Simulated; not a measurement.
# Charge state 0 of As_O in Al2O3 (R-3c)

Wanted: the geometry of As_O at charge 0 in Al2O3 (R-3c), and the states that it brings. We take a cell of 120 host atoms with 1 O taken out and 1 As put in.

Method: plane-wave PAW DFT, PBEsol; relaxation and single points of a defect supercell.

## 1. The structure

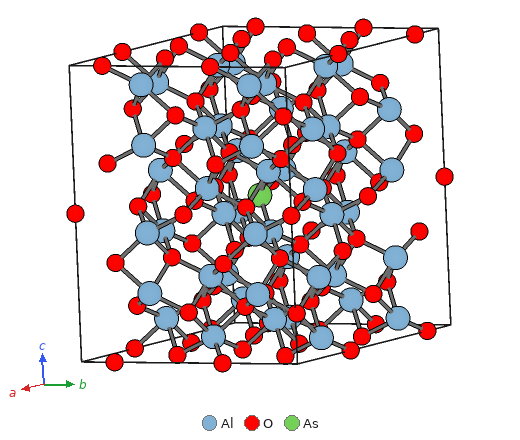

Start, viewed slightly off an axis; aluminium light blue, oxygen red, arsenic green. Bonds to atoms that aren't drawn are left out. Some periodic images of atoms are drawn too.

The cell holds 120 atoms: 48 Al, 71 O and 1 As. Its edges and angles: a = 9.548 Å, b = 9.548 Å, c = 13.015 Å, α = 90.0°, β = 90.0°, γ = 120.0°. It derives from Al2O3 (space group R-3c). Nearest the centre at fractional (0.680, 0.514, 0.583): As107 at 0.00 Å, Al65 at 1.86 Å, Al91 at 1.86 Å, Al99 at 1.97 Å, Al102 at 1.97 Å, O117 at 2.53 Å, O120 at 2.53 Å, O80 at 2.62 Å.

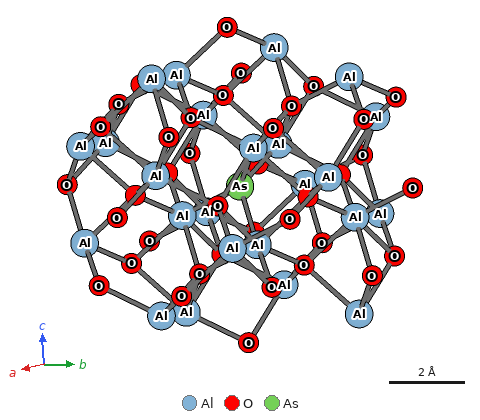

The atoms within 5 Å of the centre.

Screening for the image-charge correction: ε∞ = (3.30, 3.30, 3.26), ε0 = (9.72, 9.72, 11.81), computed on the host (DFPT, PBEsol).

The cell's shortest repeat is 9.5 Å.

The total moment is held at 1 μB.

## 2. Relaxing the atoms, PBEsol

The atoms start from small random displacements, which break the site symmetry. Forces are taken at one point at (¼, ¼, ¼). The electron count is odd, so at least one spin is unpaired; this run locks the moment at 1 μB.

Contents of q0_M1.relax/input.yaml:

```yaml
crystal:
  lattice:
    - [4.77386743, 0.0, 0.0]
    - [-2.38693371, 4.13429047, 0.0]
    - [0.0, 0.0, 13.01480709]
  atoms:
    - { symbol: Al, position: [0.0, 0.0, 0.64792089] }
    - { symbol: Al, position: [0.33333333, 0.66666667, 0.31458755] }
    - { symbol: Al, position: [0.66666667, 0.33333333, 0.98125422] }
    - { symbol: Al, position: [0.0, 0.0, 0.85207911] }
    - { symbol: Al, position: [0.33333333, 0.66666667, 0.51874578] }
    - { symbol: Al, position: [0.66666667, 0.33333333, 0.18541245] }
    - { symbol: Al, position: [0.0, 0.0, 0.14792089] }
    - { symbol: Al, position: [0.33333333, 0.66666667, 0.81458755] }
    - { symbol: Al, position: [0.66666667, 0.33333333, 0.48125422] }
    - { symbol: Al, position: [0.0, 0.0, 0.35207911] }
    - { symbol: Al, position: [0.33333333, 0.66666667, 0.01874578] }
    - { symbol: Al, position: [0.66666667, 0.33333333, 0.68541245] }
    - { symbol: O, position: [0.02747357, 0.66666667, 0.41666667] }
    - { symbol: O, position: [0.3608069, 0.33333333, 0.08333333] }
    - { symbol: O, position: [0.69414023, 0.0, 0.75] }
    - { symbol: O, position: [0.02747357, 0.3608069, 0.91666667] }
    - { symbol: O, position: [0.3608069, 0.02747357, 0.58333333] }
    - { symbol: O, position: [0.69414023, 0.69414023, 0.25] }
    - { symbol: O, position: [0.30585977, 0.30585977, 0.75] }
    - { symbol: O, position: [0.6391931, 0.97252643, 0.41666667] }
    - { symbol: O, position: [0.97252643, 0.6391931, 0.08333333] }
    - { symbol: O, position: [0.0, 0.69414023, 0.75] }
    - { symbol: O, position: [0.33333333, 0.3608069, 0.41666667] }
    - { symbol: O, position: [0.66666667, 0.02747357, 0.08333333] }
    - { symbol: O, position: [0.0, 0.30585977, 0.25] }
    - { symbol: O, position: [0.33333333, 0.97252643, 0.91666667] }
    - { symbol: O, position: [0.66666667, 0.6391931, 0.58333333] }
    - { symbol: O, position: [0.30585977, 0.0, 0.25] }
    - { symbol: O, position: [0.6391931, 0.66666667, 0.91666667] }
    - { symbol: O, position: [0.97252643, 0.33333333, 0.58333333] }
  supercell: [2, 2, 1]
  defects: [{ substitution: { at: 106, symbol: As } }]
basis:
  ecutwfc: 420
  xc_grid: 2
hamiltonian:
  xc: pbesol
kpoints:
  mp_grid: { grid: [1, 1, 1], shift: [0.25, 0.25, 0.25] }
magnetization:
  spin_polarized: true
  initial_magnetization: 1
  spin_locking: { lock_magnetization: hard }
scf:
  occupations: { method: fixed }
  max_iter: 100
output:
  forces: true
  charged_corrections: { epsilon: [3.3, 3.3, 3.26], static_epsilon: [9.72, 9.72, 11.81] }
relax:
  f_tol: 0.02
  max_steps: 80
  random_displacement: { seed: 3569 }
checkpoint:
  write: "../q0_M1.relax.run"
  compress: false
  write_wavefunctions: true
  write_every: 100000
```

Run with:

```sh
$ dft run input.yaml --threads 4 --pin off --max-ram 6594MiB --backend cpu --events-out ev --progress --plain --runs-dir out
```

Numbers of over 12 decimals in the logs are rounded to 6 here.

What it wrote:

```text
[... repeated set-up lines and file paths are left out, and long positions are rounded to six places ...]
Engine: dft, aarch64-unknown-linux-gnu
Pseudopotentials: kind: paw
Pseudopotential: Al, paw, valence charge 3, recommended cutoff 420 eV (normal), Al.paw
Pseudopotential: O, paw, valence charge 6, recommended cutoff 420 eV (normal), O.paw
Pseudopotential: As, paw, valence charge 15, recommended cutoff 420 eV (normal), As.paw
Functional definition: PBEsol
  exchange = pbesol_x
  correlation = pbesol_c
Crystal: 120 atoms, lattice volume = 1027.470 Å³
Basis set: ecut = 420 eV, 20023 PW (Γ), exchange–correlation on 128×128×180 points (8 copies of the dense FFT grid, shifted against one another)
Bands: 413, of which v1, the nominal top of the filled ones, is band 293 counted from 1 (292 counted from 0)
Symmetry: 1 space group operations
k-points: 1
Non-local potential: Al, projectors of the file, l = 0: 2, l = 1: 2, l = 2: 1
Non-local potential: O, projectors of the file, l = 0: 2, l = 1: 2, l = 2: 1
Non-local potential: As, projectors of the file, l = 0: 2, l = 1: 2, l = 2: 3, l = 3: 1
PAW form: soft (Blöchl's): semilocal exchange-correlation on the pseudo side does not see the compensation charge
PAW frozen core: Al, regenerated for the run's functional, and the local potential with it (the file was generated under x = pbe(κ = 0.804, μ = 0.219515), c = pbe(β = 0.066725))
PAW frozen core: O, regenerated for the run's functional, and the local potential with it (the file was generated under x = pbe(κ = 0.804, μ = 0.219515), c = pbe(β = 0.066725))
PAW frozen core: As, regenerated for the run's functional, and the local potential with it (the file was generated under x = pbe(κ = 0.804, μ = 0.219515), c = pbe(β = 0.066725))
PAW one-centre angular grid: Al, 110 points (default); XC on 64 Gauss nodes
PAW one-centre angular grid: O, 110 points (default); XC on 64 Gauss nodes
PAW one-centre angular grid: As, 590 points (default); XC on 64 Gauss nodes
Initial density: superposition of atomic densities (chi_scale 0.1, normalization cell, long waves kept (reshape's long-wave potential 0.93 eV rms))
Starting moments: Σ|m| = 1 μB on 120 of 120 sites
Initial wavefunctions: pseudopotential atomic-orbital guess
Functional: x = pbesol(κ = 0.804, μ = 0.123457), c = pbesol(β = 0.046)
SCF iter   1: F=—  HF=-70027.963204 eV  |F-HF|=—  |Δ(HF+E_count)|=         —  Δρ=5.70e-2 (↑5.69e-2 ↓5.70e-2)  dr2=1.64e2  dr2_m=2.44e-1  M=1.000 μB ∫|m|=1.019 μB  β_m=0.30  ethr=3.10e-3  ⟨swp⟩=5.0  Hψ=2520  notcnv=0  defer=232
preconditioner: auto → Resta (q_TF=auto, 2.484 Å⁻¹)  ε∞=3.4  [insulator: Δε(μ)=0.161 eV  Ē_g=18.036 eV  n_scr=286 (ndim 8)  ℏωp=27.8 eV  f_vac=0.000  ε∞_Penn≈3.4]
spin=Collinear: Resta preconditioning applied to the charge; magnetization (m = ρ↑ − ρ↓) channel mixes plain (no charge-response kernel on spin).
SCF iter   2: F=—  HF=-69991.830017 eV  |F-HF|=—  |Δ(HF+E_count)|=    3.61e1  Δρ=3.00e-2 (↑3.00e-2 ↓3.00e-2)  dr2=5.49e1  dr2_m=5.74e-2  M=1.000 μB ∫|m|=1.022 μB  β_m=0.46  ethr=3.10e-3  ⟨swp⟩=4.0  Hψ=1452  notcnv=0  defer=230
SCF iter   3: F=—  HF=-69977.071652 eV  |F-HF|=—  |Δ(HF+E_count)|=    1.48e1  Δρ=1.43e-2 (↑1.26e-2 ↓1.43e-2)  dr2=4.35e0  dr2_m=1.57e-1  M=1.000 μB ∫|m|=1.149 μB  β_m=0.51  ethr=3.10e-3  ⟨swp⟩=3.5  Hψ=2038  notcnv=0  defer=235
SCF iter   4: F=—  HF=-69976.256154 eV  |F-HF|=—  |Δ(HF+E_count)|=   8.15e-1  Δρ=6.58e-3 (↑6.31e-3 ↓6.58e-3)  dr2=9.02e-1  dr2_m=4.57e-2  M=1.000 μB ∫|m|=1.114 μB  β_m=0.65  ethr=7.44e-4  ⟨swp⟩=2.0  Hψ=1432  notcnv=0  defer=236
SCF iter   5: F=—  HF=-69976.175342 eV  |F-HF|=—  |Δ(HF+E_count)|=   8.08e-2  Δρ=1.74e-3 (↑1.49e-3 ↓1.74e-3)  dr2=7.58e-2  dr2_m=1.49e-3  M=1.000 μB ∫|m|=1.081 μB  β_m=0.65  ethr=1.54e-4  ⟨swp⟩=3.0  Hψ=1403  notcnv=0  defer=237
SCF iter   6: F=—  HF=-69976.173632 eV  |F-HF|=—  |Δ(HF+E_count)|=   1.71e-3  Δρ=4.07e-4 (↑4.07e-4 ↓3.84e-4)  dr2=4.24e-3  dr2_m=8.88e-5  M=1.000 μB ∫|m|=1.072 μB  β_m=0.73  ethr=1.30e-5  ⟨swp⟩=3.0  Hψ=1309  notcnv=0  defer=237
SCF iter   7: F=—  HF=-69976.176076 eV  |F-HF|=—  |Δ(HF+E_count)|=   2.44e-3  Δρ=2.09e-4 (↑1.94e-4 ↓2.09e-4)  dr2=1.24e-3  dr2_m=1.34e-5  M=1.000 μB ∫|m|=1.067 μB  β_m=0.69  ethr=7.25e-7  ⟨swp⟩=2.0  Hψ=1298  notcnv=0  defer=237
SCF iter   8: F=—  HF=-69976.176126 eV  |F-HF|=—  |Δ(HF+E_count)|=   4.94e-5  Δρ=4.56e-5 (↑3.94e-5 ↓4.56e-5)  dr2=7.05e-5  dr2_m=1.08e-6  M=1.000 μB ∫|m|=1.065 μB  β_m=0.80  ethr=2.13e-7  ⟨swp⟩=2.0  Hψ=1180  notcnv=0  defer=237
SCF iter   9: F=—  HF=-69976.176148 eV  |F-HF|=—  |Δ(HF+E_count)|=   2.26e-5  Δρ=3.20e-5 (↑2.78e-5 ↓3.20e-5)  dr2=2.85e-5  dr2_m=3.22e-7  M=1.000 μB ∫|m|=1.065 μB  β_m=0.69  ethr=1.71e-9  ⟨swp⟩=4.0  Hψ=2303  notcnv=0
SCF iter  10: F=-69976.176144 eV  HF=-69976.176144 eV  |F-HF|=4.73e-7  |Δ(HF+E_count)|=   4.04e-6  Δρ=6.34e-6 (↑6.22e-6 ↓6.34e-6)  dr2=1.45e-6  dr2_m=1.18e-8  M=1.000 μB ∫|m|=1.065 μB  ethr=1.71e-9  ⟨swp⟩=2.0  Hψ=2087  notcnv=0
SCF 1 converged in 10 iterations: F = -69976.176144 eV  dr2 = 1.45e-6
  greatest PAW one-centre occupation: 1.000 electrons in one spin orbital (limit 2), on the As atom at site 106 (counted from 0), in its partial waves of l = 2
relax step   1: F+E_penalty+E_count = -69976.17614387 eV  Δ(F+E_penalty+E_count) = +0.000e0 eV  max|allowed force component| = 1.491e1 eV/Å  Δτ_max = 0.0000 Å  (10 SCF iters, dr2 threshold 1.00e-5 eV, accepted)
[... the SCF cycles and remarks between the steps are left out from here to the last step ...]
relax step   2: F+E_penalty+E_count = -69983.95251045 eV  Δ(F+E_penalty+E_count) = -7.776e0 eV  max|allowed force component| = 5.702e0 eV/Å  Δτ_max = 0.1948 Å  (6 SCF iters, dr2 threshold 1.00e-4 eV, accepted)
relax step   3: F+E_penalty+E_count = -69988.84538433 eV  Δ(F+E_penalty+E_count) = -4.893e0 eV  max|allowed force component| = 1.426e0 eV/Å  Δτ_max = 0.2000 Å  (6 SCF iters, dr2 threshold 1.00e-4 eV, accepted)
relax step   4: F+E_penalty+E_count = -69989.03482124 eV  Δ(F+E_penalty+E_count) = -1.894e-1 eV  max|allowed force component| = 4.979e-1 eV/Å  Δτ_max = 0.0815 Å  (5 SCF iters, dr2 threshold 1.00e-4 eV, accepted)
relax step   5: F+E_penalty+E_count = -69989.09776746 eV  Δ(F+E_penalty+E_count) = -6.295e-2 eV  max|allowed force component| = 8.102e-2 eV/Å  Δτ_max = 0.0225 Å  (5 SCF iters, dr2 threshold 1.55e-5 eV, accepted)
relax step   6: F+E_penalty+E_count = -69989.10189163 eV  Δ(F+E_penalty+E_count) = -4.124e-3 eV  max|allowed force component| = 2.317e-2 eV/Å  Δτ_max = 0.0150 Å  (6 SCF iters, dr2 threshold 4.10e-7 eV, accepted)
SCF iter   1: F=—  HF=-69989.101227 eV  |F-HF|=—  |Δ(HF+E_count)|=         —  Δρ=7.24e-5 (↑6.99e-5 ↓7.24e-5)  dr2=1.78e-4  dr2_m=1.26e-6  M=1.000 μB ∫|m|=1.076 μB  β_m=0.30  ethr=4.80e-7  ⟨swp⟩=4.0  Hψ=1579  notcnv=0  defer=237
SCF iter   2: F=—  HF=-69989.101195 eV  |F-HF|=—  |Δ(HF+E_count)|=   3.17e-5  Δρ=5.01e-5 (↑4.86e-5 ↓5.01e-5)  dr2=8.34e-5  dr2_m=5.94e-7  M=1.000 μB ∫|m|=1.076 μB  β_m=0.61  ethr=3.05e-8  ⟨swp⟩=2.0  Hψ=847  notcnv=0  defer=232
SCF iter   3: F=—  HF=-69989.102182 eV  |F-HF|=—  |Δ(HF+E_count)|=   9.87e-4  Δρ=1.04e-5 (↑9.98e-6 ↓1.04e-5)  dr2=3.00e-6  dr2_m=1.30e-8  M=1.000 μB ∫|m|=1.076 μB  β_m=0.61  ethr=1.43e-8  ⟨swp⟩=2.0  Hψ=1179  notcnv=0  defer=232
SCF iter   4: F=—  HF=-69989.102181 eV  |F-HF|=—  |Δ(HF+E_count)|=   4.04e-7  Δρ=3.56e-6 (↑3.56e-6 ↓3.56e-6)  dr2=4.06e-7  dr2_m=1.58e-9  M=1.000 μB ∫|m|=1.076 μB  β_m=0.74  ethr=5.12e-10  ⟨swp⟩=2.0  Hψ=1075  notcnv=0  defer=232
SCF iter   5: F=-69989.102181 eV  HF=-69989.102181 eV  |F-HF|=2.17e-8  |Δ(HF+E_count)|=   4.11e-8  Δρ=1.01e-6 (↑9.84e-7 ↓1.01e-6)  dr2=3.38e-8  dr2_m=8.78e-11  M=1.000 μB ∫|m|=1.076 μB  ethr=1.71e-11  ⟨swp⟩=3.5  Hψ=2007  notcnv=0
SCF 7 converged in 5 iterations: F = -69989.102181 eV  dr2 = 3.38e-8
relax step   7: F+E_penalty+E_count = -69989.10218135 eV  Δ(F+E_penalty+E_count) = -2.897e-4 eV  max|allowed force component| = 8.413e-3 eV/Å  Δτ_max = 0.0033 Å  (5 SCF iters, accepted)
NSCF: frozen V_eff on 1 k-points
the band table was solved once a step of the walk had ended and its energy, with any forces and stress, was formed, with the checks that follow a solve (4144 applications of the Hamiltonian). They found nothing against the state; [...]
SCF converged after 5 iterations
Magnetization: 1.0000 μB (293.0000 up, 292.0000 down)
Absolute magnetization: 1.0764 μB (∫|ρ↑−ρ↓|, with the PAW one-centre terms)
Spin contamination: 0.0019 ħ² per cell (⟨S²⟩ above its minimum at these occupations)
Per-site moments (μB) at R_I (Å): [(0.000223828, 0.748778), (-3.1969313471105145e-7, 0.761922), (-1.6984964110959666e-6, 0.764586), [... 117 left out ...]
Free energy (F): -69989.102181 eV
Harris-Foulkes:  -69989.102181 eV  (|F-HF|=2.17e-8)
Internal energy: -69989.102181 eV  (E = F + TS)
E sigma→0 (E₀):  -69989.102181 eV
Fermi energy:    10.302347 (↑ 10.302347, ↓ 10.081945) eV
--- Per-component energies (eV) ---
  E_band       = 582.877859
  E_kinetic    = 14098.013482
  E_local      = -25095.680656  (includes V_loc(G=0)·N_el)
  E_nonlocal   = 3208.178039
  E_hartree    = 9606.845671
  E_xc         = -7287.014525
  E_vxc        = -8311.028927  (∫ρ·V_xc dr)
  E_paw        = -34484.142846  (= ΣΔE_a)
  E_vpaw       = -2530.475200  (= ΣTr[D̂ρ^β])
  E_aug_tail   = 0.179463  (compensation charges beyond the density's cutoff)
  E_ewald      = -30039.871352
  E_core_change = 4.390543  (= ΣΔE_core)
  E_smearing   = -0.000000  (= −TS)
  E_closure    = 0.000000  (closes the sum)
  Σ components = -69989.102181   (vs F -69989.102181, Δ=0.00e0)
--- Forces (eV/Å), atoms counted from 1 ---
  atom   1  Al     0.00061939    -0.00029081     0.00210584
  atom   2  Al    -0.00046142     0.00126868    -0.00142790
  [... 62 atoms left out ...]
  atom  65  Al     0.00245489     0.00344247     0.00148376
  [... 7 atoms left out ...]
  atom  73  O     -0.00180944    -0.00196634    -0.00330156
  [... 6 atoms left out ...]
  atom  80  O      0.00062910     0.00117388    -0.00323061
  [... 10 atoms left out ...]
  atom  91  Al     0.00208233     0.00406271    -0.00351496
  [... 7 atoms left out ...]
  atom  99  Al     0.00138576    -0.00133188    -0.00452710
  [... 2 atoms left out ...]
  atom 102  Al    -0.00084114    -0.00152837     0.00436898
  [... 4 atoms left out ...]
  atom 107  As    -0.00691950    -0.00841295     0.00155574
  [... 1 atom left out ...]
  atom 109  O      0.00109212     0.00238580     0.00395344
  [... 7 atoms left out ...]
  atom 117  O      0.00007080    -0.00266020     0.00041927
  [... 2 atoms left out ...]
  atom 120  O     -0.00270509    -0.00035104    -0.00083618
  max |Σ_I F_I| component: 3.04e-5 eV/Å
--- Band table (eV) ---
  k-point 0 ↑: bands = ["-23.4397", "-23.3738", "-23.3723", "-23.1944", [... 405 left out ...] "20.9675", "21.0080", "21.0474", "21.0858"]
  k-point 0 ↓: bands = ["-23.3077", "-23.2685", "-23.2672", "-23.1727", [... 405 left out ...] "20.9795", "21.0167", "21.0548", "21.0944"]
--- Relaxed structure (7 steps of the walk, 7 accepted, 0 SCFs on fresh bases) ---
  F+E_penalty+E_count = -69989.10218135 eV   max|allowed force component| = 8.413e-3 eV/Å
  atoms:
    - { symbol: Al, position: [0.005067, 0.007247, 0.649136] }
    - { symbol: Al, position: [0.170433, 0.331967, 0.314298] }
    [... 62 atoms left out ...]
    - { symbol: Al, position: [0.662923, 0.293353, 0.507685] }
    [... 7 atoms left out ...]
    - { symbol: O, position: [0.511132, 0.320224, 0.409298] }
    [... 6 atoms left out ...]
    - { symbol: O, position: [0.826305, 0.481273, 0.407843] }
    [... 10 atoms left out ...]
    - { symbol: Al, position: [0.460975, 0.495344, 0.660164] }
    [... 7 atoms left out ...]
    - { symbol: Al, position: [0.853352, 0.669136, 0.474264] }
    [... 2 atoms left out ...]
    - { symbol: Al, position: [0.836719, 0.685770, 0.693561] }
    [... 4 atoms left out ...]
    - { symbol: As, position: [0.659513, 0.491912, 0.583910] }
    [... 1 atom left out ...]
    - { symbol: O, position: [0.648831, 0.658698, 0.759970] }
    [... 7 atoms left out ...]
    - { symbol: O, position: [0.841273, 0.831644, 0.586699] }
    [... 2 atoms left out ...]
    - { symbol: O, position: [0.999234, 0.673680, 0.581125] }
```

Elapsed: 4.4 min, on 4 threads of Arm Neoverse V2, shared host; peak memory 4.5 GiB.

Step by step:

```tsv
step	energy less that of the first step (eV)	largest force component (eV/Å)
1	0.0000	14.9123
2	-7.7764	5.7025
3	-12.6692	1.4261
4	-12.8587	0.4979
5	-12.9216	0.0810
6	-12.9257	0.0232
7	-12.9260	0.0084
```

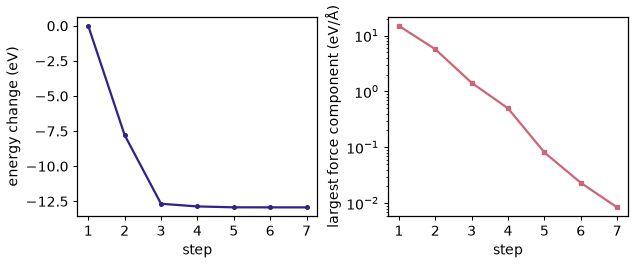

Energy and largest force along the relaxation.

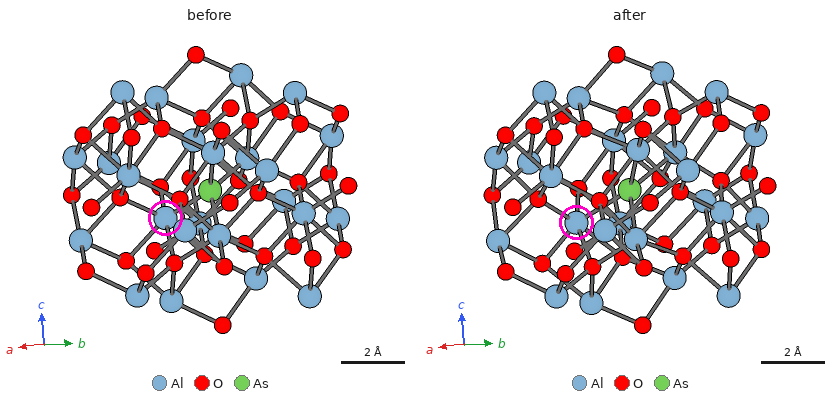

Before and after: the atoms that start within 5 Å of the centre. Al65, which moves most, is ringed if it is among them.

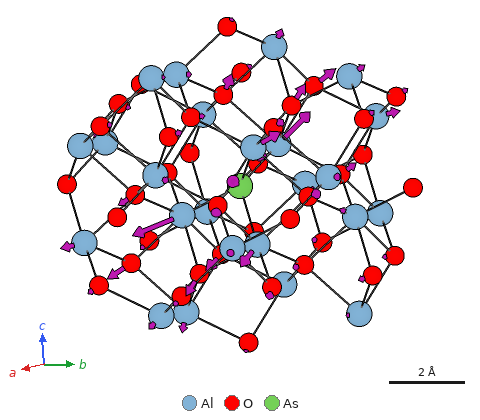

Displacements in the relaxation from the typed sites near the centre, exaggerated, the mean shift taken out; the longest in the cell stands for 0.39 Å.

The atoms that moved most (Å, from the sites as typed, ahead of the random displacement, the mean shift of all atoms taken out):

```tsv
atom	dx	dy	dz	length
Al65	0.147	-0.329	-0.152	0.391
Al91	-0.358	-0.037	0.152	0.391
As107	-0.103	-0.179	0.000	0.207
Al102	-0.067	0.159	0.098	0.199
Al99	0.171	0.022	-0.099	0.199
O83	0.117	-0.095	-0.088	0.174
O45	-0.141	0.054	0.088	0.174
O82	-0.108	-0.028	0.104	0.152
```

The largest force component ends at 0.0084 eV/Å, within the tolerance of 0.02 eV/Å. The energy fell by 12.93 eV, counted from the randomly displaced start.

Neighbours of As107 at the end:

```tsv
atom	distance (Å)
Al65	2.154
Al91	2.154
Al99	2.279
Al102	2.279
O73	2.745
O82	2.745
O105	2.776
O113	2.776
O120	2.812
O117	2.812
O80	2.821
O109	2.821
O27	2.829
O30	2.829
```

[end of part 1 of 2]

[Logs are printed without paths, hosts, clocks, repeated set-up lines and the standing remarks that a program may print on its own settings, such as how far it seeks lower states.]

[Hosts, paths, dates, database ids (printed as entryN), source tags and the programs' standing remarks are cut or masked in the printed files.]

[A defect's name tells the site on which it was built; relaxed atoms can leave that site.]

[For some hosts the program warned that the k-mesh of the response run may be too coarse for force constants and the static dielectric constant; such warnings are not shown here.]
